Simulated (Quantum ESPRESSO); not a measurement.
# ZrO2 (Cubic zirconia): electronic free energy of the static lattice less the lowest against volume, fitted and tested on a withheld row

The database entry behind the starting cell differs from later determinations by our own check (about 0.5 % short), so it need not match the best structure at ambient conditions.

System: ZrO2 (Cubic zirconia), 1 Zr and 2 O in the cell, space group Fm-3m. From the study “ZrO2 (Cubic zirconia): a mode Grüneisen parameter, worked out”.

Method: DFT LDA, scalar-relativistic, plane waves, JTH PAW pseudopotentials (Quantum ESPRESSO 7.5). Settings shared by all rows: cutoff 60 Ry, 8×8×8 k-mesh, fixed occupations, SCF threshold 1.00e-12 Ry.

Each row is one run; the cell is scaled evenly and the fractional positions agree within 0.0002.

The table, with one value held back (times on 4 MPI ranks of Arm Neoverse V2, shared host):

| volume (Å³/atom) | electronic free energy of the static lattice less the lowest (meV/atom) | time |
| --- | --- | --- |
| 9.9299 | 36.24 | 7.7 s |
| 10.247 | ? | 8.5 s |
| 10.564 | 0.00 | 7.8 s |
| 10.881 | 7.38 | 9.8 s |
| 11.198 | 28.58 | 7.5 s |

Q: Fit the rows given and predict the electronic free energy of the static lattice less the lowest at volume = 10.247 Å³/atom.

**Law.** Energy against volume follows the Birch–Murnaghan form, which is a polynomial in the Eulerian strain: second order (which fixes B′ at 4), a parabola in t = (V/10.564)^(−2/3) − 1. In symbols, E = c0 + c1 t + c2 t², with electronic free energy of the static lattice less the lowest in meV/atom.

**Fit.** Least squares on 4 rows gives c0 = 0.010473, c1 = 14.7107 and c2 = 20060.6.

| volume (Å³/atom) | t | computed | fit | computed − fit |
| --- | --- | --- | --- | --- |
| 9.9299 | 0.042131 | 36.24 | 36.238 | 0.002 |
| 10.564 | 0 | 0.00 | 0.010 | -0.010 |
| 10.881 | -0.019518 | 7.38 | 7.365 | 0.015 |
| 11.198 | -0.03811 | 28.58 | 28.586 | -0.006 |

The slope vanishes at t = -3.67e-4, so the minimum lies at V = 10.564 × (1 + t)^(−3/2) = 10.57 Å³/atom. There B = V d²E/dV² = (4/9)(1 + t)² (d²E/dt²) / V = 270 GPa.

**Prediction.** At volume = 10.247 Å³/atom, t = 0.020519, so the law predicts 8.758 meV/atom. The computed value is 8.68 meV/atom, 0.078 below the prediction. The row lies between fitted rows, so this is an interpolation.

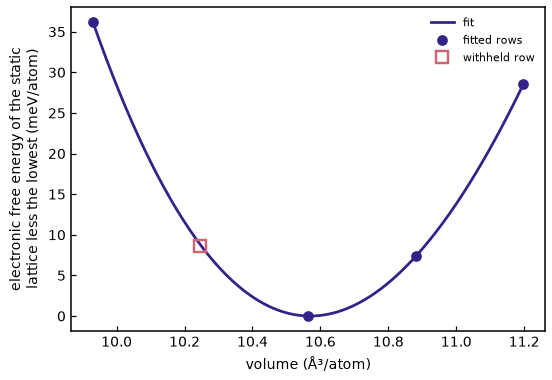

The rows, the fitted law and the withheld row.

[Hosts, paths, dates, database ids (printed as entryN), source tags and the programs' standing remarks are cut or masked in the printed files.]
